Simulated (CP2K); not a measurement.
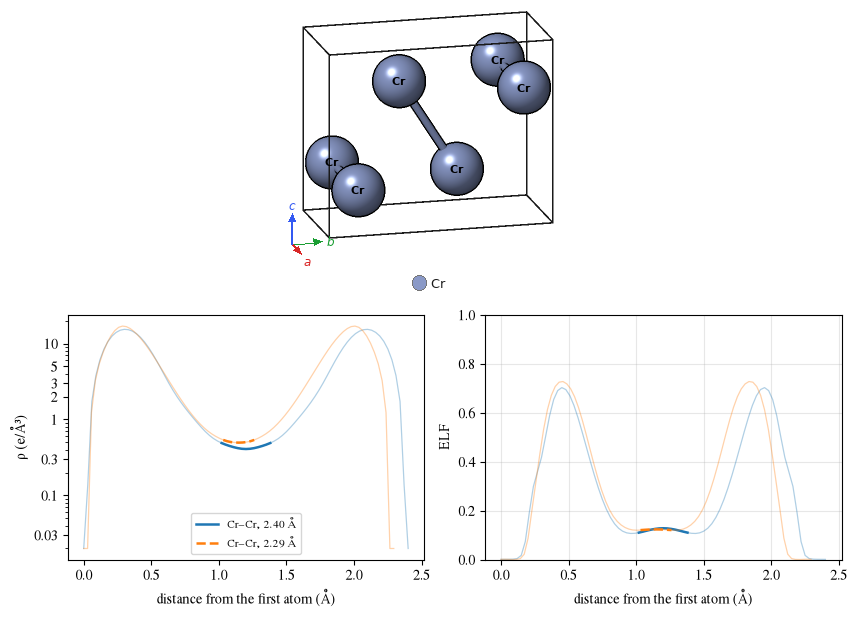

Figure 1: Cr. Valence pseudo-density and electron localisation function of the up spins along straight lines between neighbouring atoms. Thin, pale parts lie inside the atomic spheres. The structure is drawn too.

Space group Cmcm; a structure from a database of computed crystals, not necessarily the ambient phase; computed pressure about 8 GPa in this cell; spin-polarised, but the moments vanished.

Computed with Kohn-Sham DFT of a periodic cell, PBE, GTH-PBE with UZH-TZVP basis (CP2K 2026.2).

The density is the valence pseudo-density of a pseudopotential calculation; it isn't the true density close to the nuclei.

The calculation's input:

```
&GLOBAL
  PROJECT cr_scf
  RUN_TYPE ENERGY_FORCE
  PRINT_LEVEL LOW
&END GLOBAL
&FORCE_EVAL
  METHOD QS
  STRESS_TENSOR ANALYTICAL
  &DFT
    BASIS_SET_FILE_NAME BASIS_MOLOPT_UZH
    POTENTIAL_FILE_NAME POTENTIAL_UZH
    UKS T
    MULTIPLICITY 7
    &MGRID
      CUTOFF 450
      REL_CUTOFF 60
      NGRIDS 4
    &END MGRID
    &QS
      METHOD GPW
      EPS_DEFAULT 1.0E-10
    &END QS
    &KPOINTS
      SCHEME MONKHORST-PACK 13 13 7
      GAMMA_CENTERED T
      SYMMETRY T
      SYMMETRY_BACKEND SPGLIB
    &END KPOINTS
    &SCF
      SCF_GUESS ATOMIC
      EPS_SCF 1.0E-6
      MAX_SCF 150
      ADDED_MOS 16 22
      CHOLESKY OFF
      EPS_EIGVAL 1.0E-7
      &DIAGONALIZATION ON
        ALGORITHM STANDARD
      &END DIAGONALIZATION
      &MIXING ON
        METHOD BROYDEN_MIXING
        ALPHA 0.2
        BETA 1.5
        NBUFFER 10
      &END MIXING
      &SMEAR ON
        METHOD GAUSSIAN
        SIGMA [eV] 0.02
      &END SMEAR
    &END SCF
    &XC
      &XC_FUNCTIONAL
        &GGA_X_PBE
        &END GGA_X_PBE
        &GGA_C_PBE
        &END GGA_C_PBE
      &END XC_FUNCTIONAL
    &END XC
    &PRINT
      &KPOINTS ON
      &END KPOINTS
      &MULLIKEN ON
      &END MULLIKEN
      &MO ON
        ENERGIES T
        OCCUPATION_NUMBERS T
        &EACH
          QS_SCF 0
        &END EACH
        ADD_LAST NUMERIC
      &END MO
      &LOWDIN ON
      &END LOWDIN
      &HIRSHFELD ON
        SHAPE_FUNCTION DENSITY
      &END HIRSHFELD
      &E_DENSITY_CUBE ON
        STRIDE 1
      &END E_DENSITY_CUBE
      &V_HARTREE_CUBE ON
        STRIDE 1
      &END V_HARTREE_CUBE
      &ELF_CUBE ON
        STRIDE 1
      &END ELF_CUBE
    &END PRINT
  &END DFT
  &SUBSYS
    &CELL
      A 2.7206502538 0.0000000000 0.0000000000
      B -1.7534367289 2.0802397557 0.0000000000
      C 0.0000000000 0.0000000000 4.0643107400
      PERIODIC XYZ
    &END CELL
    &COORD
      Cr  2.1414017553 0.2693232742 3.0482330550
      Cr  -1.1741882304 1.8109164815 1.0160776850
    &END COORD
    &KIND Cr
      BASIS_SET TZVP-MOLOPT-PBE-GTH-q14
      POTENTIAL GTH-PBE-q14
      MAGNETIZATION 3.0
    &END KIND
    &PRINT
      &ATOMIC_COORDINATES ON
      &END ATOMIC_COORDINATES
      &CELL ON
      &END CELL
    &END PRINT
  &END SUBSYS
  &PRINT
    &FORCES ON
    &END FORCES
    &STRESS_TENSOR ON
    &END STRESS_TENSOR
  &END PRINT
&END FORCE_EVAL
```

Command:

```sh
OMP_NUM_THREADS=1 cp2k.psmp -i cr_scf.inp -o cr_scf.out
```

Below, planes, directions and counts refer to the conventional cell (a = 2.29 Å, b = 4.93 Å, c = 4.06 Å, α = 90.00°, β = 90.00°, γ = 90.00°).

Question: Compare the contacts.

Answer: Cr–Cr (2.40 Å): ρ is about 0.41 e/Å³ halfway; the ELF is about 0.15 at the midpoint.
Cr–Cr (2.29 Å): ρ is about 0.5 e/Å³ halfway; the ELF is about 0.10 at the midpoint.

Run time: the PBE single point behind this (2 atoms in its input) took 8.3 min of wall time on one thread of Intel Xeon 6975P-C (Granite Rapids). The host was shared with other jobs, which can slow a run.
